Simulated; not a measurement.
# In6TeO12 (R-3): O_i (6-fold void), q = −1, part 3 of 3

Wanted: the geometry of O_i (6-fold void) at charge −1 in In6TeO12 (R-3), and the states that it brings. We take a cell of 57 host atoms with 1 O put in.

Plane-wave PAW DFT, LDA and r2SCAN; relaxation and single points of a defect supercell at fixed charge in a uniform background.

So far: Set-up; Geometry, LDA; Relaxation.

**4. Single point on the relaxed structure**

Level of this step: plane-wave PAW DFT, LDA; single point of a charged defect supercell on the structure relaxed with LDA.

This run also reports how far each state near the gap is spread, and the spin density at the nuclei.

The input, qm1_M1.point/input.yaml:

```yaml
crystal:
  checkpoint: "../qm1_M1.relax_smeared.run"
  host: checkpoint
total_charge: -1
basis:
  ecutwfc: 420
  xc_grid: 2
hamiltonian:
  xc: lda
kpoints:
  mp_grid: { grid: [1, 1, 1] }
magnetization:
  spin_polarized: true
  initial_magnetization: 1
  spin_locking: { lock_magnetization: hard }
scf:
  occupations: { method: fermi_dirac, width: 0.01 }
  max_iter: 80
output:
  forces: true
  eigenvalues: true
  charged_corrections:
    epsilon: [4.84, 4.84, 4.75]
    static_epsilon: [15.58, 15.58, 14.15]
    defect_position: [0.0, 1.0, 0.5]
  eigenstates: { localisation: true }
  populations: true
  efg: {}
checkpoint:
  write: "../qm1_M1.point.run"
  compress: false
  write_wavefunctions: false
  write_every: 100000
```

Command:

```sh
$ dft run input.yaml --threads 4 --pin off --max-ram 6594MiB --backend cpu --events-out ev --progress --plain --runs-dir out
```

Numbers of over 12 decimals in the logs are rounded to 6 here.

The program printed:

```text
[...]
crystal.checkpoint: the structure is that of <dir>, a `relax` run, at its step 15: its result, under lda at a charge of -1 e; 58 atoms read, 2 with a starting moment; this run starts in the magnetic order that was found there; [...]
In, Te: output.efg is read without spin–orbit coupling, which moves field gradients at and beside such atoms by some per cent and up to a factor of two; PAW files take it under magnetization.noncollinear and magnetization.spin_orbit
[...]
Crystal: 58 atoms, lattice volume = 682.384 Å³
Basis set: ecut = 420 eV, 13385 PW (Γ), exchange–correlation on 128×128×120 points (8 copies of the dense FFT grid, shifted against one another)
Bands: 311, of which v1, the nominal top of the filled ones, is band 253 counted from 1 (252 counted from 0)
Symmetry: 1 space group operations
[...]
k-points: 1
[...]
Starting moments: Σ|m| = 1 μB on 2 of 58 sites
[...]
SCF iter   1: F=—  HF=-139248.015658 eV  |F-HF|=—  |Δ(HF+E_count)|=         —  Δρ=3.75e-2 (↑3.63e-2 ↓3.75e-2)  dr2=4.01e1  dr2_m=2.08e-1  M=1.000 μB ∫|m|=1.094 μB  β_m=0.30  ethr=3.10e-3  ⟨swp⟩=6.0  Hψ=2541  notcnv=0
[...]
SCF iter  13: F=-139235.835060 eV  HF=-139235.835060 eV  |F-HF|=5.97e-9  |Δ(HF+E_count)|=   4.44e-8  Δρ=1.15e-6 (↑1.02e-6 ↓1.15e-6)  dr2=2.95e-8  dr2_m=4.32e-10  M=1.000 μB ∫|m|=1.119 μB  ethr=1.98e-11  ⟨swp⟩=12.5  Hψ=3242  notcnv=0
SCF 1 converged in 13 iterations: F = -139235.835060 eV  dr2 = 2.95e-8
[...]
SCF converged after 13 iterations
[...]
Magnetization: 1.0000 μB (253.0000 up, 252.0000 down)
Absolute magnetization: 1.1215 μB (∫|ρ↑−ρ↓|, with the PAW one-centre terms)
[...]
Per-site moments (μB) at R_I (Å): [(-6.540734289901759e-5, 0.851387), (0.00012, 0.854275), (0.00146728, 0.853295), [... 55 left out ...]
Free energy (F): -139235.835060 eV
[...]
Internal energy: -139235.835060 eV  (E = F + TS)
E sigma→0 (E₀):  -139235.835060 eV
Fermi energy:    10.247747 (↑ 10.278268, ↓ 10.247747) eV
[...]
--- Forces (eV/Å), atoms counted from 1 ---
  atom   1  In    -0.00018418    -0.00233089    -0.00541520
  atom   2  In     0.00371677     0.00312642    -0.00225933
  atom   3  In     0.00812237     0.00694927     0.00060164
  [... 6 atoms left out ...]
  atom  10  In    -0.00692042    -0.00954084    -0.00045228
  [... 2 atoms left out ...]
  atom  13  In    -0.00344661    -0.00542566    -0.00922562
  [... 19 atoms left out ...]
  atom  33  O     -0.00249354     0.00204947    -0.00082917
  [... 2 atoms left out ...]
  atom  36  O     -0.00556096     0.00279868    -0.00636280
  [... 2 atoms left out ...]
  atom  39  O      0.00271613     0.00471220     0.00457473
  atom  40  O      0.00876239    -0.00111409     0.01352726
  [... 8 atoms left out ...]
  atom  49  O      0.00240529    -0.00431095    -0.00315951
  [... 5 atoms left out ...]
  atom  55  O      0.00000924    -0.00569447     0.00041037
  [... 2 atoms left out ...]
  atom  58  O     -0.01209762     0.00741723    -0.00178036
  max |Σ_I F_I| component: 1.23e-5 eV/Å
--- PAW observables at the nuclei: V_zz in 10²¹ V/m², potentials from the cell's mean, atoms counted from 1 ---
  [... 4 lines on atoms farther from the defect left out ...]
  atom   3  In V_zz =   -14.891236   η = 0.5875   by run symmetry: allowed
            electrostatic potential = -7941.902460 V   contact ρ = 1128371.643479 e/Å³   contact ρ_s (e/Å³): all electrons -0.960579, valence -0.937839
  [... 12 lines on atoms farther from the defect left out ...]
  atom  10  In V_zz =   +14.385060   η = 0.8273   by run symmetry: allowed
[...]
atom  13  In V_zz =   -12.722590   η = 0.6447   by run symmetry: allowed
[...]
atom  33  O  V_zz =    -3.991407   η = 0.3909   by run symmetry: allowed
[...]
atom  36  O  V_zz =    +2.435287   η = 0.9678   by run symmetry: allowed
[...]
atom  39  O  V_zz =    +6.847503   η = 0.7179   by run symmetry: allowed
[...]
atom  40  O  V_zz =    +1.837138   η = 0.5030   by run symmetry: allowed
[...]
atom  49  O  V_zz =    +1.912564   η = 0.9833   by run symmetry: allowed
[...]
atom  55  O  V_zz =    -2.438351   η = 0.9958   by run symmetry: allowed
[...]
atom  58  O  V_zz =   +15.238014   η = 0.6994   by run symmetry: allowed
[...]
F Makov-Payne    = n/a  (the rows are of the electrons' constant alone; dft place-levels tells what screens the charge)
[...]
--- Band table (eV) ---
[...]
--- Löwdin populations: 58 sites ---
  site symbol       q [e]    m [muB]
     0     In     11.8830    -0.0003
     1     In     11.8841    -0.0003
     2     In     11.8603    -0.0118
  [... 6 atoms left out ...]
     9     In     11.8681    -0.0108
  [... 2 atoms left out ...]
    12     In     11.8638     0.0041
  [... 19 atoms left out ...]
    32      O      6.7170     0.0257
  [... 2 atoms left out ...]
    35      O      6.7155     0.0016
  [... 2 atoms left out ...]
    38      O      6.6046     0.3626
    39      O      6.7019     0.0724
  [... 8 atoms left out ...]
    48      O      6.7169    -0.0000
  [... 5 atoms left out ...]
    54      O      6.7162    -0.0021
  [... 2 atoms left out ...]
    57      O      6.6013     0.4985
  spilling = 0.004261 (of n_electrons = 505.000000)
```

Run time: 24 s. Hardware: 4 threads of Arm Neoverse V2, shared host; peak memory 1.4 GiB.

From eigenstates.tsv, first k-point; energies on the run's zero. The participation number counts the atoms that a state is spread over, of 58; bands count from 0.

```
spin  band  energy (eV)  occupation  participation  largest share on  share
down   246        9.220        1.00           26.9               O22   0.08
down   247        9.245        1.00           24.3               O34   0.09
down   248        9.265        1.00           27.8               O38   0.05
down   249        9.391        1.00           25.6               O50   0.06
down   250        9.744        1.00            4.8               O58   0.41
down   251        9.878        1.00            2.8               O58   0.59
down   252       10.617        0.00            3.5               O58   0.42
down   253       10.842        0.00           56.0              Te19   0.03
down   254       13.312        0.00           15.3              Te19   0.16
down   255       13.592        0.00           15.7              Te21   0.16
down   256       14.150        0.00           29.1              Te20   0.09
  up   247        9.235        1.00           25.1               O34   0.08
  up   248        9.245        1.00           28.3               O38   0.06
  up   249        9.370        1.00           25.0               O50   0.07
  up   250        9.504        1.00            4.1               O58   0.47
  up   251        9.596        1.00            5.7               O58   0.38
  up   252        9.726        1.00            5.0               O58   0.35
  up   253       10.831        0.00           55.8              Te19   0.03
  up   254       13.307        0.00           15.3              Te19   0.16
  up   255       13.584        0.00           15.6              Te21   0.16
  up   256       14.144        0.00           29.2              Te20   0.09
  up   257       14.356        0.00           45.4              In11   0.04
```

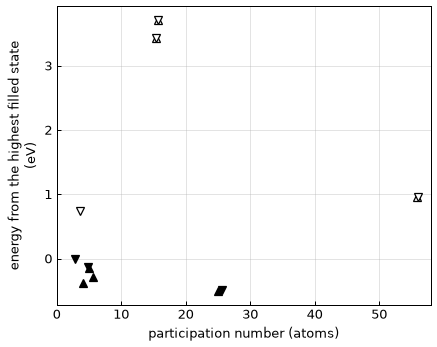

States next to the filling edge at the first k-point: energy against spread. Filled marks are occupied, open marks empty; triangles up and down are the spins.

Under LDA at the zone centre alone, the highest filled state is spin down, spread over 3 of 58 atoms, and the lowest empty one, 0.74 eV above it, is spin down, spread over 4 of 58 atoms.

Valence electrons by atom (Löwdin), nearest atoms first, with the excess over far atoms of the same element, which can also hold differences between inequivalent host sites (the log counts sites from 0):

```
atom  distance from the centre (Å)  electrons  excess
 O58                          1.26      6.601  -0.147
 O49                          2.18      6.717  -0.031
 O55                          2.20      6.716  -0.032
 O36                          2.20      6.716  -0.033
In13                          2.32     11.864  -0.018
 O33                          2.39      6.717  -0.031
 O40                          2.42      6.702  -0.046
 In3                          2.44     11.860  -0.021
```

The largest moments in the atoms' spheres: O58 0.45, O39 0.32, O40 0.06, O33 0.02, O46 0.02, O23 0.02 μB.

Contact couplings A = (2/3) μ0 ge μB gN μN ρs / (2S h), for each element's most abundant magnetic isotope:

```
atom  isotope  distance from the centre (Å)  contact spin density (e/Å³)  A (MHz)
 In3    115In                          2.44                       -0.961   -140.3
In10    115In                          2.58                       -0.476    -69.5
In13    115In                          2.32                       -0.468    -68.3
In18    115In                          2.59                       -0.399    -58.3
 O39      17O                          2.46                        0.601    -54.0
Te21    125Te                          5.63                       -0.181     38.1
 O58      17O                          1.26                        0.282    -25.3
In17    115In                          4.39                       -0.162    -23.6
Te20    125Te                          5.62                      -0.0937     19.7
 In4    115In                          2.64                      -0.0730    -10.7
```

**5. Single point on the relaxed structure, r2SCAN**

r2SCAN on the same structure is run to see how far the result rests on the functional, though not on the errors that semilocal functionals share. This run also reports how far each state near the gap is spread, and the spin density at the nuclei.

qm1_M1.r2scan/input.yaml, as its differences from qm1_M1.point/input.yaml of step 4:

```diff
@@ -5,6 +5,6 @@
 basis:
-  ecutwfc: 420
+  ecutwfc: 500
   xc_grid: 2
 hamiltonian:
-  xc: lda
+  xc: r2scan
 kpoints:
@@ -29,3 +29,3 @@
 checkpoint:
-  write: "../qm1_M1.point.run"
+  write: "../qm1_M1.r2scan.run"
   compress: false
```

The program printed:

```text
[...]
Warning: This run holds its total moment fixed (magnetization.spin_locking.lock_magnetization: hard) and mixes its density by anderson or broyden (scf.mixing.algorithm, typed or taken by auto). [...]
[...]
Crystal: 58 atoms, lattice volume = 682.384 Å³
Basis set: ecut = 500 eV, 17313 PW (Γ), exchange–correlation on 144×144×144 points (8 copies of the dense FFT grid, shifted against one another)
Bands: 311, of which v1, the nominal top of the filled ones, is band 253 counted from 1 (252 counted from 0)
Symmetry: 1 space group operations
[...]
k-points: 1
[...]
Starting moments: Σ|m| = 1 μB on 2 of 58 sites
[...]
SCF iter   1: F=—  HF=-143031.531934 eV  |F-HF|=—  |Δ(HF+E_count)|=         —  Δρ=4.54e-2 (↑4.45e-2 ↓4.54e-2)  dr2=5.35e1  dr2_τ=1.19e0  dr2_m=2.16e-1  M=1.000 μB ∫|m|=1.122 μB  β_m=1.20  ethr=3.10e-3  ⟨swp⟩=6.0  Hψ=2604  notcnv=0
[...]
atom  55  O  V_zz =    -2.301746   η = 0.9018   by run symmetry: allowed
[...]
atom  58  O  V_zz =   +17.285661   η = 0.5726   by run symmetry: allowed
[...]
--- Band table (eV) ---
[...]
--- Löwdin populations: 58 sites ---
  site symbol       q [e]    m [muB]
     0     In     11.7364    -0.0003
     1     In     11.7376    -0.0005
     2     In     11.7131    -0.0179
[...]
9     In     11.7199    -0.0143
[...]
12     In     11.7149    -0.0021
[...]
32      O      6.8051     0.0218
[...]
35      O      6.8026     0.0001
  [... 2 atoms left out ...]
    38      O      6.6875     0.3584
    39      O      6.7928     0.0593
  [... 8 atoms left out ...]
    48      O      6.8034     0.0004
  [... 5 atoms left out ...]
    54      O      6.8031    -0.0025
  [... 2 atoms left out ...]
    57      O      6.6404     0.5670
  spilling = 0.004458 (of n_electrons = 505.000000)
[key lines of the parts left out:]
SCF converged after 15 iterations
Magnetization: 1.0000 μB (253.0000 up, 252.0000 down)
Free energy (F): -143022.178448 eV
Fermi energy:    10.581622 (↑ 10.577671, ↓ 10.581622) eV
```

Run time: 47 s. Hardware: 4 threads; peak memory 2.1 GiB.

Under r2SCAN at the zone centre alone the largest force component on this structure is 0.27 eV/Å, so it isn't at rest in these settings.

Under r2SCAN at the zone centre alone, the highest filled state is spin down, spread over 5 of 58 atoms, and the lowest empty one, 1.54 eV above it, is spin down, spread over 3 of 58 atoms.

The largest moments in the atoms' spheres: O58 0.51, O39 0.32, O40 0.05, O33 0.02, O46 0.02, O23 0.01 μB.

Contact couplings A = (2/3) μ0 ge μB gN μN ρs / (2S h), for each element's most abundant magnetic isotope:

```
atom  isotope  distance from the centre (Å)  contact spin density (e/Å³)  A (MHz)
 In3    115In                          2.44                        -1.38   -201.5
In13    115In                          2.32                        -1.04   -151.2
 O39      17O                          2.46                        0.932    -83.7
In10    115In                          2.58                       -0.494    -72.2
 O58      17O                          1.26                        0.725    -65.1
```

From the caveats of place-levels on the LDA run of this state at the zone centre alone, each cut to its opening words:

- charge −1 (1 μB): how wide its charge is, is not read beside other atoms or cores, and a band state would take no correction
- charge −1 (1 μB): its only k-point is the zone centre, where a defect's energies can be off by tenths of an eV or more
- charge −1 (1 μB): the far atoms show a dipole or second moment of the defect's charge, for which the correction takes or leaves out 0.054 eV: further moments aren't read, and [...]
- charge −1 (1 μB): its displacements don't fall off away from the defect: farther atoms stand 0.034 Å off the host's places
- charge −1 (1 μB): it set out from the moments of a save, which an earlier run chose

**6. Outcome**

| Item | Value |
| --- | --- |
| charge | −1 |
| total moment | 1.00 μB, locked in the input |
| energy gained in the first finished relaxation of this state as set up | 2.91 eV, from the start as set up |
| largest displacement from the places given at the start (LDA) | 1.26 Å |
| neighbours of O58 (LDA) | In 2.05, In 2.07, O 2.17, In 2.23, O 2.41, O 2.52 Å |
| highest filled state at the first k-point (LDA, zone centre alone) | spin down, spread over 3 of 58 atoms |
| lowest empty state at the first k-point (LDA, zone centre alone) | 0.74 eV above it, spin down, spread over 4 of 58 atoms |
| largest moment in an atom's sphere (LDA, zone centre alone) | 0.45 μB on O58 |
| largest contact hyperfine coupling (LDA, zone centre alone) | -140 MHz (115In, In3) |
| highest filled state at the first k-point (r2SCAN, zone centre alone) | spin down, spread over 5 of 58 atoms |
| lowest empty state at the first k-point (r2SCAN, zone centre alone) | 1.54 eV above it, spin down, spread over 3 of 58 atoms |
| largest moment in an atom's sphere (r2SCAN, zone centre alone) | 0.51 μB on O58 |

In words: At charge −1 the cell relaxes by 2.91 eV from its start (a figure that depends in part on that start) in its first finished relaxation; after the last one (LDA) atoms stand up to 1.26 Å from the places given at the start; at the first k-point (LDA, zone centre alone) the highest filled state is spread over 3 of 58 atoms and the lowest empty one lies 0.74 eV above it. place-levels (LDA) holds charge −1 at 1 μB, and puts (0/−1) at 2.03 eV (no change of the lowest state) and (−1/−2) at 1.08 eV (no change of the lowest state) above the valence top, with a gap of 1.33 eV. The energy fell by 2.905 eV from the randomly displaced start; against the sites as typed, O58 ends farthest off, by 1.26 Å, once the mean shift is taken out. O58 ends 1.26 Å from where it was put, so the defect's name tells the start alone. Fixed occupations did not converge here, and a width of 0.01 eV did. Keep in mind (LDA results): sampling at the zone centre alone can move energies of charged and open-shell states by tenths of an eV or more in cells of this size; the images are only 8.9 Å apart; LDA makes the gap too small and tends to spread out bound carriers; spin–orbit coupling, which can matter with heavy atoms, is left out.

[Logs are printed without paths, hosts, clocks, repeated set-up lines and the standing remarks that a program may print on its own settings, such as how far it seeks lower states.]

[Hosts, paths, dates, database ids (printed as entryN), source tags and the programs' standing remarks are cut or masked in the printed files.]

[A defect's name tells the site on which it was built; relaxed atoms can leave that site.]

[For some hosts the program warned that the k-mesh of the response run may be too coarse for force constants and the static dielectric constant; such warnings are not shown here.]
